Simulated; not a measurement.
**Ga4N4O: geometry relaxation (part 1 of 3)**

System: Ga4N4O (slab, 9 atoms in the cell).
Method: DFT PBE, scalar-relativistic, plane waves, PAW, PAW set soft_1, spin-polarised.

The structure derives from an entry of the Crystallography Open Database. The input holds or restrains some coordinates. Forces given for the steps count only the free coordinates.

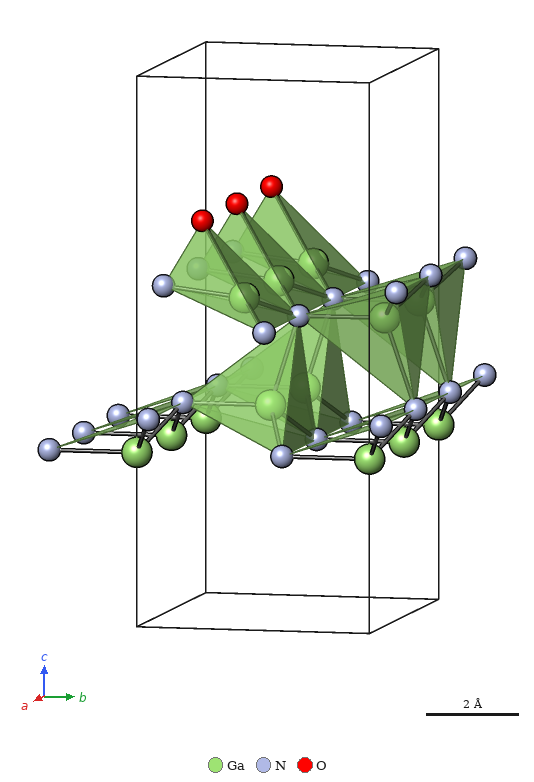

Figure 1. The starting structure (polyhedral view of the 2 × 1 repeat of the cell, with the vacuum cut short, seen slightly off an axis; polyhedra are completed across the faces of the cell). An atom can appear more than once, as a periodic image.

### Input
```yaml
crystal:
  lattice:
    - [3.2186527183, 0.0, 0.0]
    - [0.0, 5.2434880756, 0.0]
    - [0.0, 0.0, 19.1910778342]
  atoms:
    - { symbol: Ga, position: [0.0, 0.0008659247, 0.20843019] }
    - { symbol: "N", position: [0.0, 0.6241340753, 0.20843019] }
    - { symbol: Ga, position: [0.5, 0.5008659247, 0.2568456576] }
    - { symbol: "N", position: [0.5, 0.1241340753, 0.2568456576] }
    - { symbol: Ga, position: [0.5, 0.9918618147, 0.3610150164] }
    - { symbol: "N", position: [0.5, 0.6214454682, 0.3602829983] }
    - { symbol: Ga, position: [0.0, 0.462316421, 0.389709082] }
    - { symbol: "N", position: [0.0, 0.1155219638, 0.4007632036] }
    - { symbol: O, position: [0.0, 0.2821886305, 0.4766559291], spin: 2.0 }
basis:
  ecutwfc: 420
kpoints:
  mp_grid: { grid: [8, 5, 1] }
hamiltonian:
  xc: pbe
  pseudopotentials: { kind: paw, paw: { folder: soft_1 } }
scf:
  occupations: { method: gaussian, width: 0.05 }
output:
  forces: true
  eigenvalues: true
  populations: true
  write_density: true
  write_potential: true
  elf: true
  volumetric_format: npy
magnetization:
  spin_polarized: true
relax:
  adjacent_minimum: "off"
  f_tol: 0.025
  max_steps: 16
  constraints: [{ sites: [0, 1, 2, 3, 4, 5, 6, 7] }, { sites: [8], fix: xy }]
efield:
  axis: 3
  dipole_correction: true
  ramp_width: 0.04
```

Machine: 4 threads of AMD EPYC (Zen 5), 32 GiB of memory available, shared host.

Command:
```bash
dft run input.yaml --threads 4 --pin off --max-ram 12288MiB --backend cpu --events-out ev --progress --plain --runs-dir out
```

### Output
```
Engine: dft, x86_64-unknown-linux-gnu
Pseudopotentials: kind: paw
Pseudopotential: Ga, paw, valence charge 13, recommended cutoff 420 eV (normal), [file]
Pseudopotential: N, paw, valence charge 5, recommended cutoff 420 eV (normal), [file]
Pseudopotential: O, paw, valence charge 6, recommended cutoff 420 eV (normal), [file]
Functional definition: PBE
  parameter kappa = 0.804
  parameter beta = 0.06672455060314922
  exchange = pbe_x(kappa = kappa, mu = beta*pi^2/3)
  correlation = pbe_c(beta = beta)
Crystal: 9 atoms, lattice volume = 323.887 Å³
Basis set: ecut = 420 eV, 6387 PW (Γ), exchange–correlation on 48×72×270 points (8 copies of the dense FFT grid, shifted against one another)
Bands: 49, of which v1, the nominal top of the filled ones, is band 39 counted from 1 (38 counted from 0)
Symmetry: 2 space group operations
k-points: 15 of 40 (time reversal used)
Non-local potential: Ga, projectors of the file, l = 0: 2, l = 1: 2, l = 2: 3, l = 3: 1
Non-local potential: N, projectors of the file, l = 0: 2, l = 1: 2, l = 2: 1
Non-local potential: O, projectors of the file, l = 0: 2, l = 1: 2, l = 2: 1
PAW form: soft (Blöchl's): semilocal exchange-correlation on the pseudo side does not see the compensation charge
PAW one-centre angular grid: Ga, 590 points (default); XC on 64 Gauss nodes
PAW one-centre angular grid: N, 110 points (default); XC on 64 Gauss nodes
PAW one-centre angular grid: O, 110 points (default); XC on 64 Gauss nodes
Initial density: superposition of atomic densities (neutral atoms: chi_scale 0, normalization atom)
Starting moments: Σ|m| = 2 μB on 1 of 9 sites
Initial wavefunctions: pseudopotential atomic-orbital guess
Functional: x = pbe(κ = 0.804, μ = 0.2195149727645171), c = pbe(β = 0.06672455060314922)
SCF iter   1: F=—  HF=-17239.689483 eV  |F-HF|=—  |Δ(HF+E_count)|=         —  Δρ=5.93e-2 (↑4.81e-2 ↓5.93e-2)  dr2=3.11e1  dr2_m=2.48e0  M=0.000 μB ∫|m|=0.619 μB  β_m=0.30  ethr=3.10e-3  p=0.000 e·Å  D=6.77e-6 V/Å  ΔV_dip=-0.00 eV  dr2_dipole=4.66e-1  V_vac-E_F(+/−)=7.94/7.94 eV  ⟨swp⟩=6.7  Hψ=6323  notcnv=0  defer=1
efield: sawtooth ramp at fractional position 0.8225 (placed from the atoms, in the widest stretch of the axis that holds none; the zero of the levels goes with the place), width 0.0400; the density the first Hamiltonian is built on has a dipole p = 0.000 e·Å; the dipole correction subtracts the counter field D = 6.77e-6 V/Å, which shifts the + side's vacuum level by -0.00 eV against the − side's; the planar-averaged density in the ramp window peaks in size at 5.7e-6 e/Å³
preconditioner: auto → Resta (q_TF=auto, 2.152 Å⁻¹)  ε∞=2.5  [insulator: Δε(μ)=0.486 eV  Ē_g=15.120 eV  σ=0.050 eV  W_gap=1.00  n_scr=44 (ndim 8)  ℏωp=18.2 eV  f_vac=0.607  D(μ)=0.00/eV (n_scr^D=0)  ε∞_Penn≈2.5  vacuum switching on, ρ_ref=1.7e-2 e/Å³]
spin=Collinear: Resta preconditioning applied to the charge; magnetization (m = ρ↑ − ρ↓) channel mixes plain (no charge-response kernel on spin).
SCF iter   2: F=—  HF=-17232.706490 eV  |F-HF|=—  |Δ(HF+E_count)|=    6.98e0  Δρ=2.79e-2 (↑2.70e-2 ↓2.79e-2)  dr2=4.03e0  dr2_m=1.15e0  M=0.115 μB ∫|m|=0.576 μB  β_m=0.30  ethr=3.10e-3  p=-0.204 e·Å  D=-1.14e-1 V/Å  ΔV_dip=2.19 eV  dr2_dipole=6.89e-4  V_vac-E_F(+/−)=7.53/5.35 eV  ⟨swp⟩=3.2  Hψ=3323  notcnv=0  defer=101  κ⁻¹=1.0e0(r=1)
preconditioner: auto → LDOS  [metal: Δε(μ)=0.017 eV  Ē_g=15.319 eV  σ=0.050 eV  W_gap=0.19  n_scr=44 (ndim 8)  ℏωp=18.2 eV  f_vac=0.612  D(μ)=2.17/eV (n_scr^D=6)]
spin=Collinear: LDOS preconditioning applied to the charge; magnetization (m = ρ↑ − ρ↓) channel mixes plain (no charge-response kernel on spin).
SCF iter   3: F=—  HF=-17232.137825 eV  |F-HF|=—  |Δ(HF+E_count)|=   5.69e-1  Δρ=1.90e-2 (↑1.90e-2 ↓1.52e-2)  dr2=8.07e-1  dr2_m=5.62e-1  M=0.198 μB ∫|m|=0.551 μB  β_m=0.30  ethr=3.10e-3  p=-0.259 e·Å  D=-1.45e-1 V/Å  ΔV_dip=2.78 eV  dr2_dipole=7.86e-2  V_vac-E_F(+/−)=7.27/4.49 eV  ⟨swp⟩=2.8  Hψ=2276  notcnv=0  defer=93  κ⁻¹=1.5e-2(r=2)
SCF iter   4: F=—  HF=-17232.201351 eV  |F-HF|=—  |Δ(HF+E_count)|=   6.35e-2  Δρ=1.33e-2 (↑1.18e-2 ↓1.33e-2)  dr2=1.31e-1  dr2_m=4.27e-1  M=0.050 μB ∫|m|=0.422 μB  β_m=0.30  ethr=1.03e-3  p=-0.214 e·Å  D=-1.19e-1 V/Å  ΔV_dip=2.29 eV  dr2_dipole=1.26e-2  V_vac-E_F(+/−)=7.00/4.71 eV  ⟨swp⟩=3.4  Hψ=2320  notcnv=0  defer=90  κ⁻¹=1.1e-2(r=3)
SCF iter   5: F=—  HF=-17232.284038 eV  |F-HF|=—  |Δ(HF+E_count)|=   8.27e-2  Δρ=1.02e-2 (↑8.71e-3 ↓1.02e-2)  dr2=6.12e-2  dr2_m=2.57e-1  M=0.050 μB ∫|m|=0.346 μB  β_m=0.30  ethr=1.68e-4  p=-0.217 e·Å  D=-1.21e-1 V/Å  ΔV_dip=2.33 eV  dr2_dipole=1.63e-2  V_vac-E_F(+/−)=7.01/4.68 eV  ⟨swp⟩=2.4  Hψ=2141  notcnv=0  defer=88  κ⁻¹=5.0e-4(r=4)
SCF iter   6: F=—  HF=-17232.335516 eV  |F-HF|=—  |Δ(HF+E_count)|=   5.15e-2  Δρ=8.07e-3 (↑6.59e-3 ↓8.07e-3)  dr2=4.30e-2  dr2_m=1.57e-1  M=0.049 μB ∫|m|=0.288 μB  β_m=0.30  ethr=7.85e-5  p=-0.224 e·Å  D=-1.25e-1 V/Å  ΔV_dip=2.40 eV  dr2_dipole=1.44e-2  V_vac-E_F(+/−)=7.05/4.65 eV  ⟨swp⟩=2.0  Hψ=1800  notcnv=0  defer=88  κ⁻¹=9.1e-5(r=5)
SCF iter   7: F=—  HF=-17232.361666 eV  |F-HF|=—  |Δ(HF+E_count)|=   2.61e-2  Δρ=5.83e-3 (↑5.27e-3 ↓5.83e-3)  dr2=9.58e-3  dr2_m=9.09e-2  M=0.049 μB ∫|m|=0.250 μB  β_m=0.30  ethr=5.52e-5  p=-0.237 e·Å  D=-1.33e-1 V/Å  ΔV_dip=2.55 eV  dr2_dipole=3.29e-3  V_vac-E_F(+/−)=7.09/4.54 eV  ⟨swp⟩=2.3  Hψ=1670  notcnv=0  defer=85  κ⁻¹=1.7e-5(r=6)
SCF iter   8: F=—  HF=-17232.377887 eV  |F-HF|=—  |Δ(HF+E_count)|=   1.62e-2  Δρ=4.47e-3 (↑4.17e-3 ↓4.47e-3)  dr2=2.39e-3  dr2_m=5.52e-2  M=0.049 μB ∫|m|=0.218 μB  β_m=0.39  ethr=1.23e-5  p=-0.245 e·Å  D=-1.37e-1 V/Å  ΔV_dip=2.62 eV  dr2_dipole=7.44e-4  V_vac-E_F(+/−)=7.13/4.50 eV  ⟨swp⟩=2.0  Hψ=2296  notcnv=0  defer=85
Mixer restart at iter 8: flushing history
spin-set hold released at iteration 8 (site moments contracting): the magnetisation degrees of freedom join the quasi-Newton model from the next iteration; the mixer history was flushed
SCF iter   9: F=—  HF=-17232.390497 eV  |F-HF|=—  |Δ(HF+E_count)|=   1.26e-2  Δρ=3.50e-3 (↑2.99e-3 ↓3.50e-3)  dr2=5.01e-3  dr2_m=3.10e-2  M=0.045 μB ∫|m|=0.177 μB  β_m=0.65  ethr=3.07e-6  p=-0.246 e·Å  D=-1.38e-1 V/Å  ΔV_dip=2.64 eV  dr2_dipole=1.56e-3  V_vac-E_F(+/−)=7.16/4.52 eV  ⟨swp⟩=2.0  Hψ=2592  notcnv=0  defer=85
density mixer auto → msr1: a metal under ldos (density of states about μ 0.32 of a free-electron gas's, 44 screened modes)
SCF iter  10: F=—  HF=-17232.407095 eV  |F-HF|=—  |Δ(HF+E_count)|=   1.66e-2  Δρ=8.01e-4 (↑5.88e-4 ↓8.01e-4)  dr2=5.81e-3  dr2_m=6.83e-4  M=0.023 μB ∫|m|=0.058 μB  β_m=0.82  ethr=3.07e-6  p=-0.255 e·Å  D=-1.43e-1 V/Å  ΔV_dip=2.74 eV  dr2_dipole=1.61e-3  V_vac-E_F(+/−)=7.27/4.53 eV  ⟨swp⟩=3.0  Hψ=3254  notcnv=0  defer=85
SCF iter  11: F=—  HF=-17232.408734 eV  |F-HF|=—  |Δ(HF+E_count)|=   1.64e-3  Δρ=4.39e-4 (↑3.13e-4 ↓4.39e-4)  dr2=2.23e-3  dr2_m=1.04e-4  M=0.028 μB ∫|m|=0.036 μB  β_m=0.66  ethr=3.07e-6  p=-0.262 e·Å  D=-1.46e-1 V/Å  ΔV_dip=2.81 eV  dr2_dipole=2.65e-4  V_vac-E_F(+/−)=7.28/4.47 eV  ⟨swp⟩=2.0  Hψ=2917  notcnv=0  defer=85
SCF iter  12: F=—  HF=-17232.408415 eV  |F-HF|=—  |Δ(HF+E_count)|=   3.19e-4  Δρ=1.89e-4 (↑1.30e-4 ↓1.89e-4)  dr2=1.81e-4  dr2_m=6.04e-5  M=0.029 μB ∫|m|=0.036 μB  β_m=0.80  ethr=2.86e-6  p=-0.261 e·Å  D=-1.46e-1 V/Å  ΔV_dip=2.80 eV  dr2_dipole=5.40e-5  V_vac-E_F(+/−)=7.28/4.48 eV  ⟨swp⟩=2.0  Hψ=2480  notcnv=0  defer=83
SCF iter  13: F=—  HF=-17232.408569 eV  |F-HF|=—  |Δ(HF+E_count)|=   1.54e-4  Δρ=1.04e-4 (↑1.04e-4 ↓8.94e-5)  dr2=2.16e-5  dr2_m=2.35e-5  M=0.030 μB ∫|m|=0.039 μB  β_m=0.90  ethr=2.32e-7  p=-0.260 e·Å  D=-1.45e-1 V/Å  ΔV_dip=2.78 eV  dr2_dipole=4.66e-7  V_vac-E_F(+/−)=7.27/4.49 eV  ⟨swp⟩=2.0  Hψ=1904  notcnv=0  defer=83
SCF iter  14: F=—  HF=-17232.408618 eV  |F-HF|=—  |Δ(HF+E_count)|=   4.83e-5  Δρ=5.41e-5 (↑3.85e-5 ↓5.41e-5)  dr2=3.43e-5  dr2_m=2.02e-6  M=0.032 μB ∫|m|=0.040 μB  β_m=0.76  ethr=2.00e-8  p=-0.259 e·Å  D=-1.45e-1 V/Å  ΔV_dip=2.78 eV  dr2_dipole=2.97e-6  V_vac-E_F(+/−)=7.27/4.49 eV  ⟨swp⟩=25.5  Hψ=17503  notcnv=0
SCF iter  15: F=—  HF=-17232.408609 eV  |F-HF|=—  |Δ(HF+E_count)|=   8.57e-6  Δρ=2.03e-5 (↑1.78e-5 ↓2.03e-5)  dr2=5.28e-6  dr2_m=2.06e-7  M=0.033 μB ∫|m|=0.040 μB  β_m=0.68  ethr=2.00e-8  p=-0.259 e·Å  D=-1.45e-1 V/Å  ΔV_dip=2.78 eV  dr2_dipole=7.57e-7  V_vac-E_F(+/−)=7.27/4.49 eV  ⟨swp⟩=13.0  Hψ=13948  notcnv=0
SCF iter  16: F=—  HF=-17232.408613 eV  |F-HF|=—  |Δ(HF+E_count)|=   4.34e-6  Δρ=9.55e-6 (↑9.55e-6 ↓4.79e-6)  dr2=4.92e-7  dr2_m=8.54e-8  M=0.032 μB ∫|m|=0.040 μB  β_m=0.74  ethr=6.77e-9  p=-0.259 e·Å  D=-1.45e-1 V/Å  ΔV_dip=2.78 eV  dr2_dipole=5.65e-8  V_vac-E_F(+/−)=7.27/4.49 eV  ⟨swp⟩=14.8  Hψ=12826  notcnv=0
SCF iter  17: F=—  HF=-17232.408616 eV  |F-HF|=—  |Δ(HF+E_count)|=   2.23e-6  Δρ=3.88e-6 (↑3.29e-6 ↓3.88e-6)  dr2=4.34e-8  dr2_m=3.17e-8  M=0.032 μB ∫|m|=0.040 μB  β_m=0.87  ethr=6.31e-10  p=-0.259 e·Å  D=-1.45e-1 V/Å  ΔV_dip=2.78 eV  dr2_dipole=8.15e-9  V_vac-E_F(+/−)=7.27/4.49 eV  ⟨swp⟩=14.6  Hψ=11496  notcnv=0
SCF iter  18: F=-17232.408616 eV  HF=-17232.408616 eV  |F-HF|=3.14e-8  |Δ(HF+E_count)|=   2.71e-7  Δρ=1.12e-6 (↑9.80e-7 ↓1.12e-6)  dr2=7.18e-9  dr2_m=1.88e-9  M=0.032 μB ∫|m|=0.039 μB  ethr=5.56e-11  p=-0.259 e·Å  D=-1.45e-1 V/Å  ΔV_dip=2.78 eV  dr2_dipole=4.97e-11  V_vac-E_F(+/−)=7.27/4.49 eV  ⟨swp⟩=12.6  Hψ=10947  notcnv=0
SCF 1 converged in 18 iterations: F = -17232.408616 eV  dr2 = 7.18e-9
  greatest PAW one-centre occupation: 0.996 electrons in one spin orbital (limit 2), on the Ga atom at site 6 (counted from 0), in its partial waves of l = 2
relax step   1: F+E_penalty+E_count = -17232.40861600 eV  Δ(F+E_penalty+E_count) = +0.000e0 eV  max|allowed force component| = 2.409e0 eV/Å  Δτ_max = 0.0000 Å  (18 SCF iters, dr2 threshold 1.56e-5 eV, accepted)
Initial density: handed on by an earlier stage of this run
Starting moments: Σ|m| = 2 μB on 1 of 9 sites; this step starts from the density that it was given
Initial wavefunctions: those handed on with the density
iter 1 solved again at ethr=1.09e-4 eV; its pass at ethr=3.10e-3 eV (dr2=8.48e-2 eV) is discarded
```
